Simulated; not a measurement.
# BH₃F (doublet): PBE0, B3LYP, r2SCAN0 over a scan of the distance B1–H4 along a hydrogen transfer, cc-pVDZ

How well do these functionals follow the top wave-function level for BH₃F (doublet) over a scan of the distance B1–H4 along a hydrogen transfer?

Computed with an electronic-structure code, Gaussian basis. Level: cc-pVDZ, all electrons in the functionals.

To be run: PBE0, B3LYP, r2SCAN0, at 1.110 Å; 1.194 Å; 1.240 Å; 1.286 Å; 1.333 Å; 1.379 Å; 1.425 Å; 1.472 Å; 1.518 Å.

14 further runs of the same task are left out: 9 for a known fault of the program, 4 that didn't finish, 1 set aside as unsound or not needed.

### Step 1. The system

The geometry derives from fragments relaxed apart (PBE0/def2-TZVP) and kept rigid, so it is no stationary point. A hydrogen atom is moved between rigid fragments.

5 atoms, charge 0, spin multiplicity 2.

Atoms are counted from 1 here; the program's logs count them from 0.

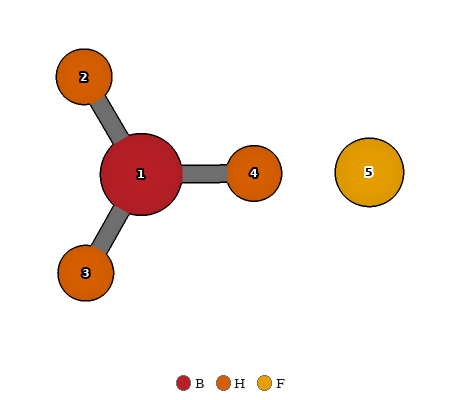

The geometry (boron red, hydrogen orange, fluorine amber); atoms are numbered from 1 in the order of the file.

As a file:

```
B    -1.39914    0.00000    0.00000
H    -1.99587    1.03357    0.00000
H    -1.99587   -1.03357    0.00000
H    -0.20567    0.00000    0.00000
F     1.01886    0.00000    0.00000
```

No dispersion term is added. B3LYP takes the VWN-RPA correlation.

The geometry shown and the zero of energy belong to the point 1.194 Å. The yardstick, UCCSDT(Q), and other wave-function levels (R restricted, U unrestricted, valence and pair active spaces) come from earlier runs.

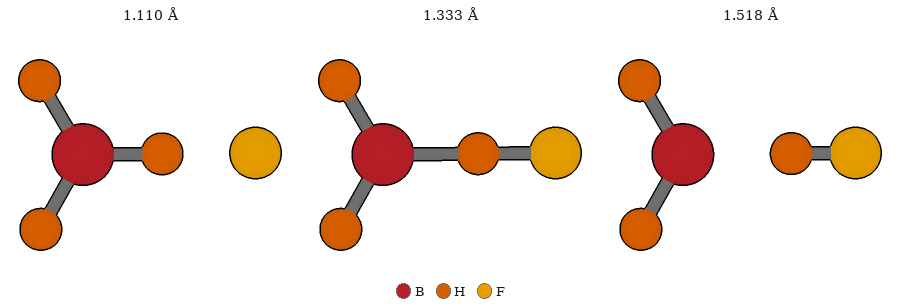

Three points of the scan; sticks are drawn by distance.

### Step 2. PBE0, 1.110 Å

Input file in.yaml:

```yaml
crystal:
  periodic: [false, false, false]
  atoms:
    - {symbol: B, position_ang: [-1.396574, 0.000000, 0.000000]}
    - {symbol: H, position_ang: [-1.993307, 1.033571, 0.000000]}
    - {symbol: H, position_ang: [-1.993307, -1.033571, 0.000000]}
    - {symbol: H, position_ang: [-0.286574, 0.000000, 0.000000]}
    - {symbol: F, position_ang: [1.021426, 0.000000, 0.000000]}
basis:
  gaussian: {orbitals: cc-pVDZ}
magnetization: {spin_polarized: true, initial_magnetization: 1}
hamiltonian: {xc: {name: PBE0}}
output: {orbitals: {seedname: orbitals}}
```

Launch:

```sh
dft run in.yaml --threads 1 --pin off --events-out ev --progress --plain --max-ram 2393MiB
```

What it wrote, cut to the lines that bear on the results:

```text
Functional definition: PBE0
  name "PBE0"
  cite "Adamo & Barone, J. Chem. Phys. 110, 6158 (1999) doi:10.1063/1.478522"
  cite "Perdew, Burke & Ernzerhof, Phys. Rev. Lett. 77, 3865 (1996) doi:10.1103/PhysRevLett.77.3865"
  parent pbe
[...]
386 factors; integrals over basis functions are off by at most 1.1e-3 eV
[...]
mean field -3434.01641136 eV, -126.1977754577 hartree, gradient 2.0e-5 eV, S^2 0.754387; 0 other end points of the search recorded, 0 dependent functions left out
reference -3434.01642887 eV, -126.1977761011 hartree; 9, 8 occupied and 34, 35 virtual orbitals, 386 factors
Total energy: -3434.01642887 eV, -126.1977761011 hartree
```

It took 0.81 s on 1 thread of Arm Neoverse V2, shared host.

From the report: ⟨S²⟩ of the determinant 0.754 (pure doublet: 0.75).

### Step 3. PBE0, 1.194 Å

Input file in.yaml:

```yaml
crystal:
  periodic: [false, false, false]
  atoms:
    - {symbol: B, position_ang: [-1.399136, 0.000000, 0.000000]}
    - {symbol: H, position_ang: [-1.995869, 1.033571, 0.000000]}
    - {symbol: H, position_ang: [-1.995869, -1.033571, 0.000000]}
    - {symbol: H, position_ang: [-0.205670, 0.000000, 0.000000]}
    - {symbol: F, position_ang: [1.018864, 0.000000, 0.000000]}
basis:
  gaussian: {orbitals: cc-pVDZ}
magnetization: {spin_polarized: true, initial_magnetization: 1}
hamiltonian: {xc: {name: PBE0}}
output: {orbitals: {seedname: orbitals}}
```

Same command.

What it wrote, cut to the lines that bear on the results:

```text
Functional definition: PBE0
  name "PBE0"
  cite "Adamo & Barone, J. Chem. Phys. 110, 6158 (1999) doi:10.1063/1.478522"
  cite "Perdew, Burke & Ernzerhof, Phys. Rev. Lett. 77, 3865 (1996) doi:10.1103/PhysRevLett.77.3865"
  parent pbe
[...]
386 factors; integrals over basis functions are off by at most 1.2e-3 eV
[...]
mean field -3434.31851655 eV, -126.2088776185 hartree, gradient 1.5e-5 eV, S^2 0.754955; 0 other end points of the search recorded, 0 dependent functions left out
reference -3434.31853417 eV, -126.2088782661 hartree; 9, 8 occupied and 34, 35 virtual orbitals, 386 factors
Total energy: -3434.31853417 eV, -126.2088782661 hartree
```

Run time: 0.81 s. Hardware: 1 thread of Arm Neoverse V2, shared host.

From the report: ⟨S²⟩ of the determinant 0.755 (pure doublet: 0.75).

### Step 4. PBE0, 1.240 Å

Input file in.yaml:

```yaml
crystal:
  periodic: [false, false, false]
  atoms:
    - {symbol: B, position_ang: [-1.400564, 0.000000, 0.000000]}
    - {symbol: H, position_ang: [-1.997298, 1.033571, 0.000000]}
    - {symbol: H, position_ang: [-1.997298, -1.033571, 0.000000]}
    - {symbol: H, position_ang: [-0.160564, 0.000000, 0.000000]}
    - {symbol: F, position_ang: [1.017436, 0.000000, 0.000000]}
basis:
  gaussian: {orbitals: cc-pVDZ}
magnetization: {spin_polarized: true, initial_magnetization: 1}
hamiltonian: {xc: {name: PBE0}}
output: {orbitals: {seedname: orbitals}}
```

Same command.

What it wrote, cut to the lines that bear on the results:

```text
Functional definition: PBE0
  name "PBE0"
  cite "Adamo & Barone, J. Chem. Phys. 110, 6158 (1999) doi:10.1063/1.478522"
  cite "Perdew, Burke & Ernzerhof, Phys. Rev. Lett. 77, 3865 (1996) doi:10.1103/PhysRevLett.77.3865"
  parent pbe
[...]
386 factors; integrals over basis functions are off by at most 1.4e-3 eV
[...]
mean field -3434.43855089 eV, -126.2132887992 hartree, gradient 1.4e-5 eV, S^2 0.755026; 0 other end points of the search recorded, 0 dependent functions left out
reference -3434.43856860 eV, -126.2132894501 hartree; 9, 8 occupied and 34, 35 virtual orbitals, 386 factors
Total energy: -3434.43856860 eV, -126.2132894501 hartree
```

Wall time 0.81 s (1 thread of Arm Neoverse V2, shared host).

From the report: ⟨S²⟩ of the determinant 0.755 (pure doublet: 0.75).

From 1.194 Å: -2.8 kcal/mol.

### Step 5. PBE0, 1.286 Å

Input file in.yaml:

```yaml
crystal:
  periodic: [false, false, false]
  atoms:
    - {symbol: B, position_ang: [-1.401976, 0.000000, 0.000000]}
    - {symbol: H, position_ang: [-1.998710, 1.033571, 0.000000]}
    - {symbol: H, position_ang: [-1.998710, -1.033571, 0.000000]}
    - {symbol: H, position_ang: [-0.115976, 0.000000, 0.000000]}
    - {symbol: F, position_ang: [1.016024, 0.000000, 0.000000]}
basis:
  gaussian: {orbitals: cc-pVDZ}
magnetization: {spin_polarized: true, initial_magnetization: 1}
hamiltonian: {xc: {name: PBE0}}
output: {forces: true, orbitals: {seedname: orbitals}}
```

The command is unchanged.

What it wrote:

```text
Functional definition: PBE0
  name "PBE0"
  cite "Adamo & Barone, J. Chem. Phys. 110, 6158 (1999) doi:10.1063/1.478522"
  cite "Perdew, Burke & Ernzerhof, Phys. Rev. Lett. 77, 3865 (1996) doi:10.1103/PhysRevLett.77.3865"
  parent pbe
  parameter a = 0.25
  parameter kappa = 0.804
  parameter beta = 0.06672455060314922
  exchange = (1 - a)*pbe_x(kappa = kappa, mu = beta*pi^2/3) + a*exact_x
  correlation = pbe_c(beta = beta)
386 factors; integrals over basis functions are off by at most 1.6e-3 eV
mean field evaluation 1: about -3433.3954 eV, gradient 1.7e1 eV
mean field evaluation 2: about -3431.8911 eV, gradient 2.8e1 eV
mean field evaluation 4: about -3434.4540 eV, gradient 8.2e-1 eV
mean field evaluation 8: about -3434.5383 eV, gradient 2.9e-2 eV
mean field evaluation 16: about -3434.5383 eV, gradient 1.3e-5 eV
mean field -3434.53833535 eV, -126.2169558106 hartree, gradient 1.3e-5 eV, S^2 0.754850; 0 other end points of the search recorded, 0 dependent functions left out
the calculation of the forces begins
reference -3434.53835318 eV, -126.2169564657 hartree; 9, 8 occupied and 34, 35 virtual orbitals, 386 factors
Total energy: -3434.53835318 eV, -126.2169564657 hartree
Atom 0 at    -1.401976     0.000000     0.000000 Å, force    -2.330053    -0.000000    -0.000000 eV/Å
Atom 1 at    -1.998710     1.033571     0.000000 Å, force     0.254242     0.417525     0.000000 eV/Å
Atom 2 at    -1.998710    -1.033571     0.000000 Å, force     0.254242    -0.417525    -0.000000 eV/Å
Atom 3 at    -0.115976     0.000000     0.000000 Å, force     2.013437     0.000000     0.000000 eV/Å
Atom 4 at     1.016024     0.000000     0.000000 Å, force    -0.191869    -0.000000    -0.000000 eV/Å
Dipole moment:    -0.501870    -0.000000     0.000000 e Å
```

Run time: 0.93 s. Hardware: 1 thread of Arm Neoverse V2, shared host.

From the report: ⟨S²⟩ of the determinant 0.755 (pure doublet: 0.75).

From 1.194 Å: -5.1 kcal/mol.

### Step 6. PBE0, 1.333 Å

Input file in.yaml:

```yaml
crystal:
  periodic: [false, false, false]
  atoms:
    - {symbol: B, position_ang: [-1.403419, 0.000000, 0.000000]}
    - {symbol: H, position_ang: [-2.000153, 1.033571, 0.000000]}
    - {symbol: H, position_ang: [-2.000153, -1.033571, 0.000000]}
    - {symbol: H, position_ang: [-0.070419, 0.000000, 0.000000]}
    - {symbol: F, position_ang: [1.014581, 0.000000, 0.000000]}
basis:
  gaussian: {orbitals: cc-pVDZ}
magnetization: {spin_polarized: true, initial_magnetization: 1}
hamiltonian: {xc: {name: PBE0}}
output: {forces: true, orbitals: {seedname: orbitals}}
```

Launched as before.

What it wrote:

```text
Functional definition: PBE0
  name "PBE0"
  cite "Adamo & Barone, J. Chem. Phys. 110, 6158 (1999) doi:10.1063/1.478522"
  cite "Perdew, Burke & Ernzerhof, Phys. Rev. Lett. 77, 3865 (1996) doi:10.1103/PhysRevLett.77.3865"
  parent pbe
  parameter a = 0.25
  parameter kappa = 0.804
  parameter beta = 0.06672455060314922
  exchange = (1 - a)*pbe_x(kappa = kappa, mu = beta*pi^2/3) + a*exact_x
  correlation = pbe_c(beta = beta)
386 factors; integrals over basis functions are off by at most 1.7e-3 eV
mean field evaluation 1: about -3433.4532 eV, gradient 1.8e1 eV
mean field evaluation 2: about -3431.9533 eV, gradient 2.9e1 eV
mean field evaluation 4: about -3434.5432 eV, gradient 6.8e-1 eV
mean field evaluation 8: about -3434.6260 eV, gradient 2.7e-2 eV
mean field evaluation 16: about -3434.6260 eV, gradient 1.3e-5 eV
mean field -3434.62603658 eV, -126.2201787713 hartree, gradient 1.3e-5 eV, S^2 0.754434; 0 other end points of the search recorded, 0 dependent functions left out
the calculation of the forces begins
reference -3434.62605455 eV, -126.2201794315 hartree; 9, 8 occupied and 34, 35 virtual orbitals, 386 factors
Total energy: -3434.62605455 eV, -126.2201794315 hartree
Atom 0 at    -1.403419     0.000000     0.000000 Å, force    -2.184516     0.000000     0.000000 eV/Å
Atom 1 at    -2.000153     1.033571     0.000000 Å, force     0.266434     0.432814    -0.000000 eV/Å
Atom 2 at    -2.000153    -1.033571     0.000000 Å, force     0.266434    -0.432814    -0.000000 eV/Å
Atom 3 at    -0.070419     0.000000     0.000000 Å, force     1.710300     0.000000     0.000000 eV/Å
Atom 4 at     1.014581     0.000000     0.000000 Å, force    -0.058652    -0.000000     0.000000 eV/Å
Dipole moment:    -0.511198     0.000000    -0.000000 e Å
```

Wall time 0.93 s (1 thread of Arm Neoverse V2, shared host).

From the report: ⟨S²⟩ of the determinant 0.754 (pure doublet: 0.75).

From 1.194 Å: -7.1 kcal/mol.

### Step 7. PBE0, 1.379 Å

Input file in.yaml:

```yaml
crystal:
  periodic: [false, false, false]
  atoms:
    - {symbol: B, position_ang: [-1.404831, 0.000000, 0.000000]}
    - {symbol: H, position_ang: [-2.001565, 1.033571, 0.000000]}
    - {symbol: H, position_ang: [-2.001565, -1.033571, 0.000000]}
    - {symbol: H, position_ang: [-0.025831, 0.000000, 0.000000]}
    - {symbol: F, position_ang: [1.013169, 0.000000, 0.000000]}
basis:
  gaussian: {orbitals: cc-pVDZ}
magnetization: {spin_polarized: true, initial_magnetization: 1}
hamiltonian: {xc: {name: PBE0}}
output: {forces: true, orbitals: {seedname: orbitals}}
```

Launched as before.

What it wrote:

```text
Functional definition: PBE0
  name "PBE0"
  cite "Adamo & Barone, J. Chem. Phys. 110, 6158 (1999) doi:10.1063/1.478522"
  cite "Perdew, Burke & Ernzerhof, Phys. Rev. Lett. 77, 3865 (1996) doi:10.1103/PhysRevLett.77.3865"
  parent pbe
  parameter a = 0.25
  parameter kappa = 0.804
  parameter beta = 0.06672455060314922
  exchange = (1 - a)*pbe_x(kappa = kappa, mu = beta*pi^2/3) + a*exact_x
  correlation = pbe_c(beta = beta)
387 factors; integrals over basis functions are off by at most 1.7e-3 eV
mean field evaluation 1: about -3433.4973 eV, gradient 1.8e1 eV
mean field evaluation 2: about -3432.1047 eV, gradient 2.9e1 eV
mean field evaluation 4: about -3434.6135 eV, gradient 5.6e-1 eV
mean field evaluation 8: about -3434.6956 eV, gradient 2.6e-2 eV
mean field evaluation 16: about -3434.6956 eV, gradient 1.4e-5 eV
mean field -3434.69558097 eV, -126.2227344804 hartree, gradient 1.4e-5 eV, S^2 0.753883; 0 other end points of the search recorded, 0 dependent functions left out
the calculation of the forces begins
reference -3434.69559909 eV, -126.2227351462 hartree; 9, 8 occupied and 34, 35 virtual orbitals, 387 factors
Total energy: -3434.69559909 eV, -126.2227351462 hartree
Atom 0 at    -1.404831     0.000000     0.000000 Å, force    -2.147932     0.000000    -0.000000 eV/Å
Atom 1 at    -2.001565     1.033571     0.000000 Å, force     0.270130     0.445477     0.000000 eV/Å
Atom 2 at    -2.001565    -1.033571     0.000000 Å, force     0.270130    -0.445477     0.000000 eV/Å
Atom 3 at    -0.025831     0.000000     0.000000 Å, force     1.274824    -0.000000     0.000000 eV/Å
Atom 4 at     1.013169     0.000000     0.000000 Å, force     0.332847     0.000000     0.000000 eV/Å
Dipole moment:    -0.510352     0.000000     0.000000 e Å
```

Run time: 0.96 s. Hardware: 1 thread of Arm Neoverse V2, shared host.

From the report: ⟨S²⟩ of the determinant 0.754 (pure doublet: 0.75).

From 1.194 Å: -8.7 kcal/mol.

### Step 8. PBE0, 1.425 Å

Input file in.yaml:

```yaml
crystal:
  periodic: [false, false, false]
  atoms:
    - {symbol: B, position_ang: [-1.406244, 0.000000, 0.000000]}
    - {symbol: H, position_ang: [-2.002977, 1.033571, 0.000000]}
    - {symbol: H, position_ang: [-2.002977, -1.033571, 0.000000]}
    - {symbol: H, position_ang: [0.018756, 0.000000, 0.000000]}
    - {symbol: F, position_ang: [1.011756, 0.000000, 0.000000]}
basis:
  gaussian: {orbitals: cc-pVDZ}
magnetization: {spin_polarized: true, initial_magnetization: 1}
hamiltonian: {xc: {name: PBE0}}
output: {forces: true, orbitals: {seedname: orbitals}}
```

Same command.

What it wrote:

```text
Functional definition: PBE0
  name "PBE0"
  cite "Adamo & Barone, J. Chem. Phys. 110, 6158 (1999) doi:10.1063/1.478522"
  cite "Perdew, Burke & Ernzerhof, Phys. Rev. Lett. 77, 3865 (1996) doi:10.1103/PhysRevLett.77.3865"
  parent pbe
  parameter a = 0.25
  parameter kappa = 0.804
  parameter beta = 0.06672455060314922
  exchange = (1 - a)*pbe_x(kappa = kappa, mu = beta*pi^2/3) + a*exact_x
  correlation = pbe_c(beta = beta)
388 factors; integrals over basis functions are off by at most 1.4e-3 eV
mean field evaluation 1: about -3433.5135 eV, gradient 1.9e1 eV
mean field evaluation 2: about -3432.2907 eV, gradient 2.8e1 eV
mean field evaluation 4: about -3434.6555 eV, gradient 4.7e-1 eV
mean field evaluation 8: about -3434.7382 eV, gradient 2.7e-2 eV
mean field evaluation 16: about -3434.7382 eV, gradient 1.2e-5 eV
mean field -3434.73824484 eV, -126.2243023487 hartree, gradient 1.2e-5 eV, S^2 0.753308; 0 other end points of the search recorded, 0 dependent functions left out
the calculation of the forces begins
reference -3434.73826313 eV, -126.2243030207 hartree; 9, 8 occupied and 34, 35 virtual orbitals, 388 factors
Total energy: -3434.73826313 eV, -126.2243030207 hartree
Atom 0 at    -1.406244     0.000000     0.000000 Å, force    -2.163950    -0.000000     0.000000 eV/Å
Atom 1 at    -2.002977     1.033571     0.000000 Å, force     0.266512     0.455851    -0.000000 eV/Å
Atom 2 at    -2.002977    -1.033571     0.000000 Å, force     0.266512    -0.455851    -0.000000 eV/Å
Atom 3 at     0.018756     0.000000     0.000000 Å, force     0.507510    -0.000000     0.000000 eV/Å
Atom 4 at     1.011756     0.000000     0.000000 Å, force     1.123417     0.000000    -0.000000 eV/Å
Dipole moment:    -0.500468     0.000000    -0.000000 e Å
```

Run time: 0.93 s. Hardware: 1 thread of Arm Neoverse V2, shared host.

From the report: ⟨S²⟩ of the determinant 0.753 (pure doublet: 0.75).

From 1.194 Å: -9.7 kcal/mol.

### Step 9. PBE0, 1.472 Å

Input file in.yaml:

```yaml
crystal:
  periodic: [false, false, false]
  atoms:
    - {symbol: B, position_ang: [-1.407686, 0.000000, 0.000000]}
    - {symbol: H, position_ang: [-2.004420, 1.033571, 0.000000]}
    - {symbol: H, position_ang: [-2.004420, -1.033571, 0.000000]}
    - {symbol: H, position_ang: [0.064314, 0.000000, 0.000000]}
    - {symbol: F, position_ang: [1.010314, 0.000000, 0.000000]}
basis:
  gaussian: {orbitals: cc-pVDZ}
magnetization: {spin_polarized: true, initial_magnetization: 1}
hamiltonian: {xc: {name: PBE0}}
output: {forces: true, orbitals: {seedname: orbitals}}
```

Launched as before.

What it wrote:

```text
Functional definition: PBE0
  name "PBE0"
  cite "Adamo & Barone, J. Chem. Phys. 110, 6158 (1999) doi:10.1063/1.478522"
  cite "Perdew, Burke & Ernzerhof, Phys. Rev. Lett. 77, 3865 (1996) doi:10.1103/PhysRevLett.77.3865"
  parent pbe
  parameter a = 0.25
  parameter kappa = 0.804
  parameter beta = 0.06672455060314922
  exchange = (1 - a)*pbe_x(kappa = kappa, mu = beta*pi^2/3) + a*exact_x
  correlation = pbe_c(beta = beta)
388 factors; integrals over basis functions are off by at most 1.3e-3 eV
mean field evaluation 1: about -3433.4757 eV, gradient 1.9e1 eV
mean field evaluation 2: about -3432.4500 eV, gradient 2.7e1 eV
mean field evaluation 4: about -3434.6482 eV, gradient 4.1e-1 eV
mean field evaluation 8: about -3434.7330 eV, gradient 2.8e-2 eV
mean field evaluation 16: about -3434.7330 eV, gradient 4.4e-5 eV
mean field -3434.73303080 eV, -126.2241107364 hartree, gradient 4.4e-5 eV, S^2 0.752796; 0 other end points of the search recorded, 0 dependent functions left out
the calculation of the forces begins
reference -3434.73304927 eV, -126.2241114150 hartree; 9, 8 occupied and 34, 35 virtual orbitals, 388 factors
Total energy: -3434.73304927 eV, -126.2241114150 hartree
Atom 0 at    -1.407686     0.000000     0.000000 Å, force    -2.195149    -0.000000     0.000000 eV/Å
Atom 1 at    -2.004420     1.033571     0.000000 Å, force     0.257021     0.464311    -0.000000 eV/Å
Atom 2 at    -2.004420    -1.033571     0.000000 Å, force     0.257021    -0.464311    -0.000000 eV/Å
Atom 3 at     0.064314     0.000000     0.000000 Å, force    -0.846382    -0.000000    -0.000000 eV/Å
Atom 4 at     1.010314     0.000000     0.000000 Å, force     2.527489     0.000000     0.000000 eV/Å
Dipole moment:    -0.482937    -0.000000     0.000000 e Å
```

Run time: 0.93 s. Hardware: 1 thread of Arm Neoverse V2, shared host.

From the report: ⟨S²⟩ of the determinant 0.753 (pure doublet: 0.75).

From 1.194 Å: -9.6 kcal/mol.

(Part 1 of 3 ends here.)
